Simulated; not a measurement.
# TiMo: one candidate of a structure search, part 2 of 2

Where does this trial cell of TiMo go when cell and atoms are let free?

DFT PBE, scalar-relativistic, plane waves, PAW. The steps go on from the part before.

## 4. Spin check on a coarse mesh

input.yaml

```yaml
crystal:
  lattice:
    - [0.0, 2.5929513962, 2.5929513962]
    - [2.5929513962, 0.0, 2.5929513962]
    - [2.5929513962, 2.5929513962, 0.0]
  atoms:
    - { symbol: Ti, position: [0.0, 0.0, 0.0], spin: 1.0 }
    - { symbol: Mo, position: [0.5, 0.5, 0.5], spin: 1.0 }
basis:
  ecutwfc: 420
kpoints:
  mp_grid: { grid: [6, 6, 6] }
hamiltonian:
  xc: pbe
scf:
  occupations: { method: gaussian, width: 0.1 }
  lower_state_search: "off"
output:
  forces: true
  stress: true
  eigenvalues: true
  populations: true
magnetization:
  spin_polarized: true
```

Command:

```bash
$ dft run input.yaml --threads 1 --pin off --max-ram 2560MiB --backend cpu --events-out ev --progress --plain --runs-dir out
```

Output, cut to the lines that bear on the results:

```text
[...]
SCF converged after 16 iterations
Magnetization: -0.0000 μB (13.0000 up, 13.0000 down)
Absolute magnetization: 0.0000 μB (∫|ρ↑−ρ↓|, with the PAW one-centre terms)
Spin contamination: 0.0000 ħ² per cell (⟨S²⟩ above its minimum at these occupations)
Per-site moments (μB) at R_I (Å): [(3.937456688730957e-6, 1.0695924509325), (-7.0599694605505595e-6, 1.0695924509325)]
Free energy (F): -7454.039052 eV
[...]
E sigma→0 (E₀):  -7454.031019 eV
Entropy (-TS):   -0.016066 eV (-8.033 meV/atom)
Fermi energy:    15.684808 eV
[...]
--- Forces (eV/Å), atoms counted from 1 ---
  atom   1  Ti    -0.00000000     0.00000000    -0.00000000
  atom   2  Mo     0.00000000    -0.00000000    -0.00000000
[...]
--- Stress (GPa, compression-positive) ---
        0.059863       0.000000       0.000000
        0.000000       0.059863       0.000000
       -0.000000       0.000000       0.059863
  P = ⅓ Tr σ = 0.0599 GPa (0.599 kbar)
--- Band table (eV; the first three rows and the last of 32) ---
  k-point 0 ↑: bands = ["-44.7146", "-40.8253", "-18.9144", "-18.9144", "-18.9144", "-17.0153", "-17.0153", "-17.0153", "9.6347", "12.9821", "12.9821", "13.1925", "13.1925", "13.1925", "19.7281", "19.7281", "19.7281", "21.4738"]
[...]
--- Löwdin populations: 2 sites ---
  site symbol       q [e]    m [muB]
     0     Ti     11.5645     0.0000
     1     Mo     14.2943    -0.0000
  spilling = 0.005429 (of n_electrons = 26.000000)
```

Run time: 2.8 s. Hardware: 1 thread of Intel Xeon at 2.70GHz, shared host; peak memory 0.33 GiB.

By site:

```tsv
atom	Löwdin electrons
Ti1	11.56
Mo2	14.29
```

The same cell is solved with trial moments on Mo and Ti. The largest site moment that stays is 0.00 μB and the cell's total 0.00 μB. The workflow keeps spin only above 0.25 μB on a site, so the next run goes without spin.

## 5. Final relaxation

The end of the coarse run is made exact in the group found at a tolerance of 0.06 Å and reduced to its primitive cell.

input.yaml

```yaml
crystal:
  lattice:
    - [0.0, 2.5929513962, 2.5929513962]
    - [2.5929513962, 0.0, 2.5929513962]
    - [2.5929513962, 2.5929513962, 0.0]
  atoms:
    - { symbol: Ti, position: [0.0, 0.0, 0.0] }
    - { symbol: Mo, position: [0.5, 0.5, 0.5] }
basis:
  ecutwfc: 420
kpoints:
  mp_grid: { grid: [18, 18, 18] }
hamiltonian:
  xc: pbe
scf:
  occupations: { method: gaussian, width: 0.1 }
output:
  forces: true
  stress: true
  eigenvalues: true
  write_density: true
  write_potential: true
  elf: true
  volumetric_format: npy
relax:
  adjacent_minimum: "off"
  f_tol: 0.01
  max_steps: 80
  cell: { stress_tol: 0.05 }
```

Command:

```bash
$ dft run input.yaml --threads 1 --pin off --max-ram 2560MiB --backend cpu --events-out ev --progress --plain --runs-dir out
```

Output, cut to the lines that bear on the results:

```text
Warning: RAYON_NUM_THREADS=1 ignored (pool sized by the plan → 1); use --threads N
[...]
[... 4 set-up lines as earlier in the session ...]
[...]
Crystal: 2 atoms, lattice volume = 34.867 Å³
Basis set: ecut = 420 eV, 701 PW (Γ), exchange–correlation on 50×50×50 points (8 copies of the dense FFT grid, shifted against one another)
Bands: 17, of which v1, the nominal top of the filled ones, is band 13 counted from 1 (12 counted from 0)
[... 1 set-up line as earlier in the session ...]
Space group: Fm-3m (ITA 225), of the structure as read, at distance tolerance 3.3e-5 Å
k-points: 195 of 5832
[...]
SCF iter   1: F=—  HF=-7454.031505 eV  |F-HF|=—  |Δ(HF+E_count)|=         —  Δρ=5.80e-3  dr2=7.63e-3  ethr=1.77e-3  ⟨swp⟩=4.7  Hψ=13769  notcnv=0
[...]
       -0.000817      -0.000000       0.000000
       -0.000000      -0.000817      -0.000000
        0.000000      -0.000000      -0.000817
  P = ⅓ Tr σ = -0.0008 GPa (-0.008 kbar)
--- Band table (eV; the first three rows and the last of 195) ---
  k-point 0: bands = ["-44.7871", "-40.8704", "-18.9819", "-18.9819", "-18.9819", "-17.0624", "-17.0624", "-17.0624", "9.5953", "12.9385", "12.9385", "13.1511", "13.1511", "13.1511", "19.6670", "19.6670", "19.6670"]
[...]
--- Relaxed structure (3 steps of the walk, 3 accepted, 1 SCFs on fresh bases) ---
  F+E_penalty+E_count = -7454.03103530 eV   max|allowed force component| = 2.202e-29 eV/Å   (the final SCF, on the basis selected at the relaxed cell)
  cell:  # Å, volume = 34.9500 Å³
    - [-1.7833802115134566e-34, 2.5950112177498363, 2.5950112177498363]
    - [2.5950112177498363, 1.9107645123358464e-35, 2.5950112177498363]
    - [2.5950112177498363, 2.5950112177498363, -1.9744566627470413e-34]
  atoms:
    - { symbol: Ti, position: [1.9342601530469914e-37, -1.5715863747852027e-37, -1.5715863747852027e-37] }
    - { symbol: Mo, position: [0.5, 0.5, 0.5] }
```

It took 25 s on 1 thread of Intel Xeon at 2.70GHz, shared host; peak memory 0.45 GiB.

Step by step:

```
step  energy from step 1 (eV/cell)  largest force component (eV/Å)  pressure (GPa)  volume (Å³)
   1                        0.0000                          0.0000            0.31        34.87
   2                        0.0000                          0.0000           -0.12        34.98
   3                       -0.0001                          0.0000            0.00        34.95
   4                       -0.0001                          0.0000            0.00        34.95
```

Step 1 is the start. Step 4 repeats the geometry before it on a plane-wave basis chosen anew for that cell, so its energy need not be comparable with the rows above.

Lengths and angles in the start's conventional setting:

|  | before | after | change |
| --- | --- | --- | --- |
| a (Å) | 5.186 | 5.190 | +0.1 % |
| b (Å) | 5.186 | 5.190 | +0.1 % |
| c (Å) | 5.186 | 5.190 | +0.1 % |
| volume (Å³/atom) | 17.43 | 17.48 | +0.2 % |
| shortest distance (Å) | 2.593 | 2.595 | +0.1 % |
| space group (0.01 Å) | Fm-3m | Fm-3m | same |

The run keeps the 48 symmetry operations of the start, so it could not have lowered the symmetry.

Axes a, b and c in the maps are those of this run's conventional cell (a, b, c = 5.190, 5.190, 5.190 Å).

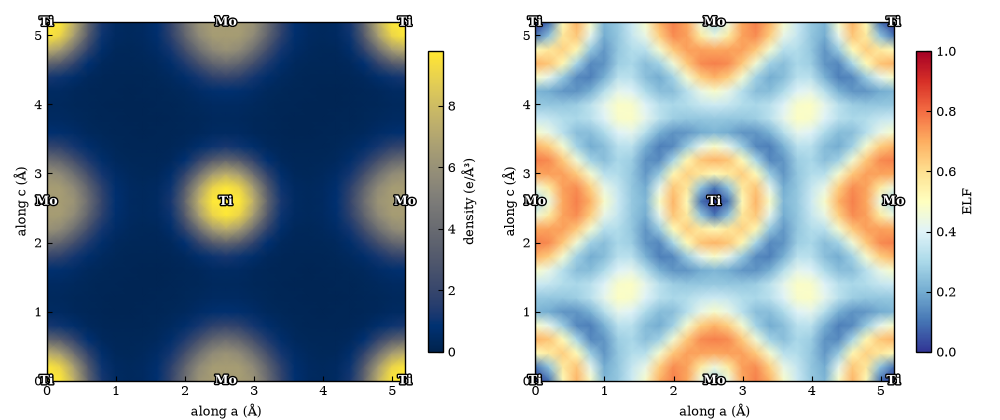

Density (left) and ELF (right) in a lattice plane of the grid's cell (edges 5.19 and 5.19 Å, at 0.000 of the third edge), which holds Ti and Mo. Only atoms in the plane are labelled. Both are smooth fields of the valence electrons: close to the nuclei they are not physical.

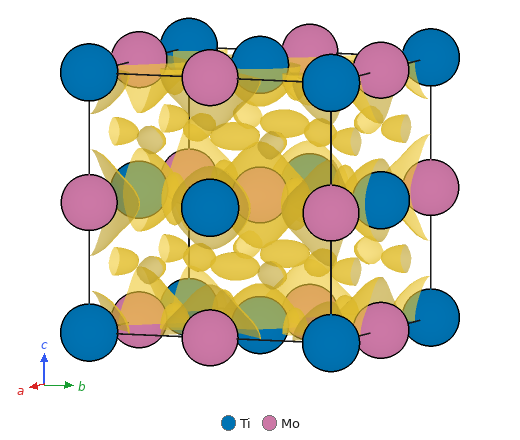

Surface of ELF = 0.43, drawn in one cell.

The highest ELF values outside the cores: 0.49 between the atoms, 1.7 Å from Ti.

## 6. Results

This closing draws on all 2 parts. Changes of volume or cell count from the first structure of part 1.

| quantity | value |
| --- | --- |
| symmetry at the end (tolerance 0.05 Å) | space group Fm-3m (No. 225) |
| conventional cell | a = 5.190 Å, b = 5.190 Å, c = 5.190 Å, α = 90.00°, β = 90.00°, γ = 90.00° |
| volume | 17.48 Å³/atom |
| energy over the elements | +0.83 eV/atom |
| gap on the mesh | none (metal) |

What this shows: The space group Fm-3m (No. 225) is kept, and the volume per atom grows by 33.8 % from the first guess. With a positive formation energy it can't be a ground state. No finished test with a distortion of lower symmetry is shown, so the end may be a saddle point. Other magnetic orders were not searched.
